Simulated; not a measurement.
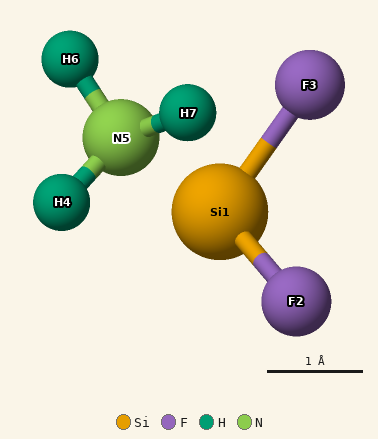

Fig. 1: The input geometry (ball-and-stick view, seen at a tilt; atoms are numbered from 1 in the order of the input).

## SiNH3F2: nudged elastic band

System: SiNH3F2.
Method: RKS PBE0-D4/def2-TZVP.

Figures and captions count atoms from 1; the log counts them from 0 in places.

## The input
```yaml
crystal:
  periodic: [false, false, false]
  atoms:
    - {symbol: Si, position_ang: [-0.571676, -1.149137, -0.565275]}
    - {symbol: F, position_ang: [1.022746, -1.418280, -0.838260]}
    - {symbol: F, position_ang: [-0.851133, -0.041579, -1.741888]}
    - {symbol: H, position_ang: [0.476671, 0.131275, 1.495133]}
    - {symbol: N, position_ang: [0.015047, 0.445730, 0.647940]}
    - {symbol: H, position_ang: [-0.766911, 1.040171, 0.902665]}
    - {symbol: H, position_ang: [0.675355, 0.991818, 0.099685]}
basis:
  gaussian: {orbitals: def2-TZVP}
hamiltonian: {xc: pbe0, dispersion: d4}
neb:
  images: 4
  climbing: false
  max_iterations: 25
  initial_path: linear
  final_atoms:
    - {symbol: Si, position_ang: [-0.165040, -0.597535, -0.145129]}
    - {symbol: F, position_ang: [1.113660, -1.357023, -0.696551]}
    - {symbol: F, position_ang: [-1.181198, -0.582883, -1.368663]}
    - {symbol: H, position_ang: [-0.808374, -1.350976, 0.940742]}
    - {symbol: N, position_ang: [0.320618, 0.925169, 0.385121]}
    - {symbol: H, position_ang: [-0.245773, 1.465139, 1.017190]}
    - {symbol: H, position_ang: [0.966206, 1.498108, -0.132708]}
```

Hardware: 2 threads of Arm Neoverse V1, 23 GiB of memory available, shared host.

Command:
```bash
dft run in.yaml --threads 2 --pin off --events-out ev --progress --plain --max-ram 4352MiB
```

## The program's output
```
Functional definition: PBE0
  name "PBE0"
  cite "Adamo & Barone, J. Chem. Phys. 110, 6158 (1999) doi:10.1063/1.478522"
  cite "Perdew, Burke & Ernzerhof, Phys. Rev. Lett. 77, 3865 (1996) doi:10.1103/PhysRevLett.77.3865"
  parent pbe
  parameter a = 0.25
  parameter kappa = 0.804
  parameter beta = 0.06672455060314922
  exchange = (1 - a)*pbe_x(kappa = kappa, mu = beta*pi^2/3) + a*exact_x
  correlation = pbe_c(beta = beta)
867 factors; their error is unknown
mean field evaluation 1: about -14839.8305 eV, gradient 6.5e1 eV
mean field evaluation 2: about -14832.9453 eV, gradient 9.2e1 eV
mean field evaluation 4: about -14846.5522 eV, gradient 3.5e0 eV
mean field evaluation 8: about -14846.6285 eV, gradient 3.2e-2 eV
mean field -14846.62850267 eV, -545.6035340669 hartree, gradient 5.4e-5 eV, S^2 0.000000; 0 other end points of the search recorded, 0 dependent functions left out
the calculation of the forces begins
reference -14846.62852570 eV, -545.6035349133 hartree; 21, 21 occupied and 127, 127 virtual orbitals, 867 factors
867 factors; their error is unknown
mean field evaluation 16: about -14840.6464 eV, gradient 6.8e1 eV
mean field evaluation 32: about -14848.0717 eV, gradient 3.1e-5 eV
mean field -14848.07169914 eV, -545.6565705591 hartree, gradient 3.1e-5 eV, S^2 0.000000; 0 other end points of the search recorded, 0 dependent functions left out
[... from here on the field's lines of each further geometry are left out, up to the last ...]
NEB iter   1: max|band force component| = 6.735e0 eV/Å  barrier→ = 2.6011 eV  barrier← = 4.0418 eV  Δτ_max = 0.1978 Å  (157 SCF iters)
NEB iter   2: max|band force component| = 3.893e0 eV/Å  barrier→ = 1.9241 eV  barrier← = 3.3648 eV  Δτ_max = 0.1996 Å  (122 SCF iters)
NEB iter   3: max|band force component| = 1.045e0 eV/Å  barrier→ = 1.3639 eV  barrier← = 2.8047 eV  Δτ_max = 0.1185 Å  (128 SCF iters)
NEB iter   4: max|band force component| = 9.820e-1 eV/Å  barrier→ = 1.0580 eV  barrier← = 2.4988 eV  Δτ_max = 0.0874 Å  (119 SCF iters)
NEB iter   5: max|band force component| = 4.893e-1 eV/Å  barrier→ = 1.0286 eV  barrier← = 2.4694 eV  Δτ_max = 0.1535 Å  (117 SCF iters)
NEB iter   6: max|band force component| = 8.682e-1 eV/Å  barrier→ = 1.0419 eV  barrier← = 2.4826 eV  Δτ_max = 0.0772 Å  (114 SCF iters)
NEB iter   7: max|band force component| = 3.574e-1 eV/Å  barrier→ = 0.7672 eV  barrier← = 2.2079 eV  Δτ_max = 0.1551 Å  (117 SCF iters)
NEB iter   8: max|band force component| = 3.746e-1 eV/Å  barrier→ = 0.6505 eV  barrier← = 2.0912 eV  Δτ_max = 0.0777 Å  (128 SCF iters)
NEB iter   9: max|band force component| = 1.767e-1 eV/Å  barrier→ = 0.5621 eV  barrier← = 2.0028 eV  Δτ_max = 0.1549 Å  (118 SCF iters)
NEB iter  10: max|band force component| = 3.796e-1 eV/Å  barrier→ = 0.4486 eV  barrier← = 1.8893 eV  Δτ_max = 0.0782 Å  (120 SCF iters)
NEB iter  11: max|band force component| = 3.627e-1 eV/Å  barrier→ = 0.3898 eV  barrier← = 1.8305 eV  Δτ_max = 0.0782 Å  (116 SCF iters)
NEB iter  12: max|band force component| = 2.563e-1 eV/Å  barrier→ = 0.3308 eV  barrier← = 1.7715 eV  Δτ_max = 0.0551 Å  (117 SCF iters)
NEB iter  13: max|band force component| = 1.386e-1 eV/Å  barrier→ = 0.3034 eV  barrier← = 1.7441 eV  Δτ_max = 0.0346 Å  (120 SCF iters)
NEB iter  14: max|band force component| = 9.450e-2 eV/Å  barrier→ = 0.2946 eV  barrier← = 1.7353 eV  Δτ_max = 0.0197 Å  (121 SCF iters)
NEB iter  15: max|band force component| = 1.024e-1 eV/Å  barrier→ = 0.2925 eV  barrier← = 1.7332 eV  Δτ_max = 0.0097 Å  (125 SCF iters)
NEB iter  16: max|band force component| = 7.435e-2 eV/Å  barrier→ = 0.2910 eV  barrier← = 1.7317 eV  Δτ_max = 0.0096 Å  (123 SCF iters)
the calculation of the forces begins
reference -14846.21908976 eV, -545.5884884198 hartree; 21, 21 occupied and 127, 127 virtual orbitals, 867 factors
these checks for a lower state are left out or cut short: stability, starts, cluster_reference, orbital_swaps, neighbouring_geometries, increment
867 factors; their error is unknown
mean field -14846.19061702 eV, -545.5874420660 hartree, gradient 1.2e-6 eV, S^2 0.000000; 0 other end points of the search recorded, 0 dependent functions left out
the calculation of the forces begins
reference -14846.19064073 eV, -545.5874429375 hartree; 21, 21 occupied and 127, 127 virtual orbitals, 867 factors
NEB iter  17: max|band force component| = 2.713e-2 eV/Å  barrier→ = 0.2916 eV  barrier← = 1.7323 eV  Δτ_max = 0.0000 Å  (567 SCF iters)
```

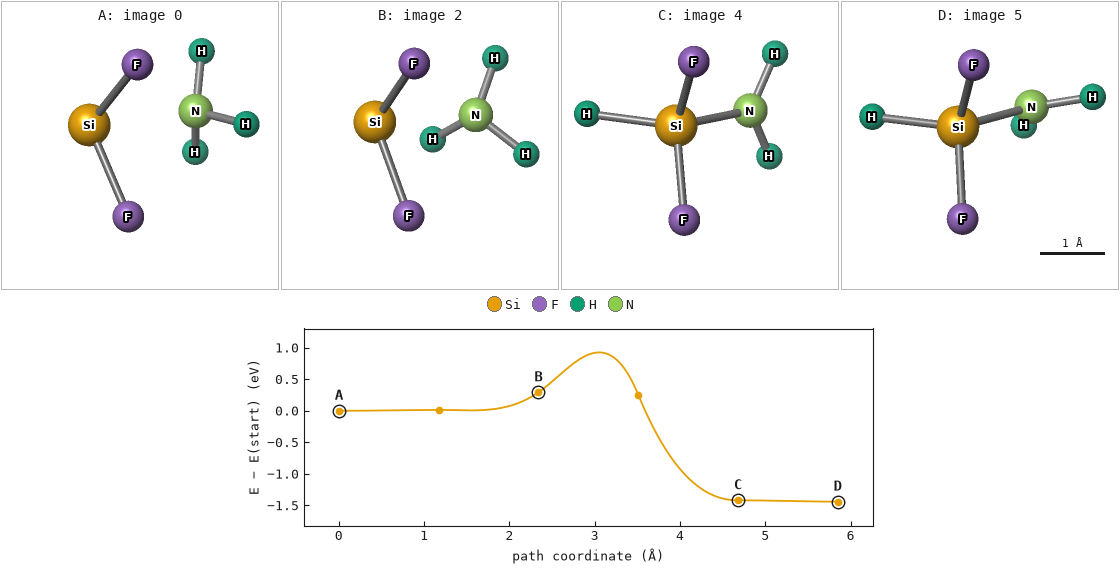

Fig. 2: Images of the last band (counted from 0; ball-and-stick, seen at a tilt) above the energy along the path; the line is a cubic interpolation that uses the forces. The highest image is number 2, 0.292 eV above the start and 1.732 eV above the end; the end lies 1.441 eV below the start. The path is 5.85 Å long. The band converged in 17 iterations.

```
Total energy: -14846.43110424 eV, -545.5962798085 hartree
Atom 0 at     0.013024    -1.249729    -0.400499 Å, force     0.047127    -0.621142    -0.181451 eV/Å
Atom 1 at     1.201354    -0.958432    -1.455985 Å, force     0.100791     0.248019    -0.215364 eV/Å
Atom 2 at    -1.298443    -0.697575    -1.207799 Å, force     0.065891     0.091423    -0.066909 eV/Å
Atom 3 at    -0.501927     0.077486     1.266869 Å, force     0.016918     0.981981     0.142571 eV/Å
Atom 4 at     0.075250     0.574130     0.576250 Å, force    -0.255640    -0.355266     0.391146 eV/Å
Atom 5 at    -0.413798     1.376564     0.178354 Å, force    -0.024279    -0.246777     0.032172 eV/Å
Atom 6 at     0.924639     0.877554     1.042809 Å, force     0.049192    -0.098238    -0.102166 eV/Å
Dipole moment:     0.038934     0.813989     0.728663 e Å
```

## The last band as extended XYZ (Å, eV, eV/Å)
```
7
Properties=species:S:1:pos:R:3:forces:R:3 image=0 energy=-14846.72267
Si   -0.5717   -1.1491   -0.5653   -0.0006  -0.0003   0.0006
F     1.0227   -1.4183   -0.8383    0.0005   0.0001  -0.0002
F    -0.8511   -0.0416   -1.7419   -0.0001   0.0002  -0.0004
H     0.4767    0.1313    1.4951    0.0000   0.0000   0.0003
N     0.0150    0.4457    0.6479    0.0006   0.0003  -0.0010
H    -0.7669    1.0402    0.9027   -0.0002   0.0000   0.0001
H     0.6754    0.9918    0.0997   -0.0003  -0.0004   0.0006
7
Properties=species:S:1:pos:R:3:forces:R:3 image=1 energy=-14846.70867
Si   -0.3335   -1.2703   -0.5134   -0.0016  -0.0001  -0.0008
F     1.1626   -1.0598   -1.1531    0.0006  -0.0002   0.0029
F    -1.1824   -0.2909   -1.5187    0.0014   0.0020  -0.0028
H    -0.0333    0.2760    1.6683    0.0034   0.0014   0.0030
N     0.0366    0.4340    0.6695   -0.0010  -0.0007   0.0009
H    -0.6251    1.1558    0.3993   -0.0025  -0.0021   0.0012
H     0.9752    0.7551    0.4482   -0.0003  -0.0003  -0.0043
7
Properties=species:S:1:pos:R:3:forces:R:3 image=2 energy=-14846.43108
Si    0.0130   -1.2497   -0.4005    0.0471  -0.6211  -0.1815
F     1.2014   -0.9584   -1.4560    0.1008   0.2480  -0.2154
F    -1.2984   -0.6976   -1.2078    0.0659   0.0914  -0.0669
H    -0.5019    0.0775    1.2669    0.0169   0.9820   0.1426
N     0.0752    0.5741    0.5763   -0.2556  -0.3553   0.3911
H    -0.4138    1.3766    0.1784   -0.0243  -0.2468   0.0322
H     0.9246    0.8776    1.0428    0.0492  -0.0982  -0.1022
7
Properties=species:S:1:pos:R:3:forces:R:3 image=3 energy=-14846.46667
Si   -0.0157   -0.7326   -0.2189   -0.3373   1.7861   0.4122
F     1.1390   -1.1491   -1.2354   -0.1526  -0.7073   0.8330
F    -1.3367   -0.8935   -1.0761   -0.0934  -0.1552   0.0613
H    -0.3384   -0.7137    1.2531    0.3209  -2.7752  -0.1155
N     0.2288    0.8928    0.1940    0.5299   0.9778  -1.1884
H    -0.5389    1.5254    0.1280   -0.0963   0.6209  -0.0477
H     0.8620    1.0706    0.9552   -0.1712   0.2529   0.0450
7
Properties=species:S:1:pos:R:3:forces:R:3 image=4 energy=-14848.14198
Si   -0.1274   -0.6248   -0.0504   -0.0006   0.0003   0.0002
F     1.1266   -1.3142   -0.7348    0.0006   0.0031  -0.0005
F    -1.4005   -0.7652   -0.9861    0.0010  -0.0021   0.0019
H    -0.4153   -1.4058    1.1636    0.0006   0.0047  -0.0024
N     0.2055    1.0151    0.1288   -0.0048   0.0032   0.0006
H    -0.5101    1.7203    0.1465    0.0022  -0.0022  -0.0008
H     1.1213    1.3747    0.3324    0.0010  -0.0070   0.0009
7
Properties=species:S:1:pos:R:3:forces:R:3 image=5 energy=-14848.16338
Si   -0.1594   -0.6159   -0.0251    0.0004   0.0012  -0.0019
F     1.1090   -1.4495   -0.4857    0.0014   0.0001   0.0006
F    -1.2275   -0.8388   -1.1823   -0.0019  -0.0021   0.0002
H    -0.7403   -1.1633    1.2093   -0.0005   0.0005  -0.0006
N     0.3187    0.9839    0.1933   -0.0013  -0.0013  -0.0004
H    -0.2304    1.6248    0.7407    0.0001   0.0014   0.0025
H     0.9300    1.4588   -0.4502    0.0018   0.0001  -0.0005
```

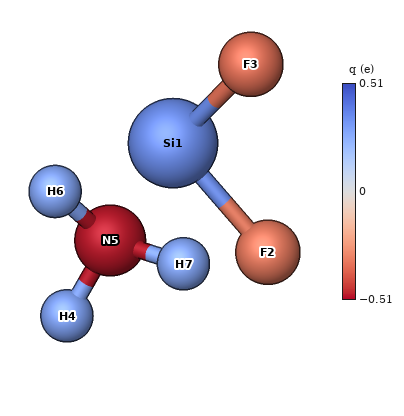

Fig. 3: Mulliken charges, as the colour of each atom (ball-and-stick view, seen at a tilt; atoms are numbered from 1 in the order of the input). By element: Si +0.34, F −0.34 to −0.32, H +0.27 to +0.28 and N −0.49 e.

## Results in brief

```tsv
quantity	value
outcome	converged
highest image above the start	0.292 eV
highest image above the end	1.732 eV
dipole moment (one image of the band)	5.25 D
wall time	3.3 min (CPU time 6.3 min)
peak memory	0.39 GiB
```
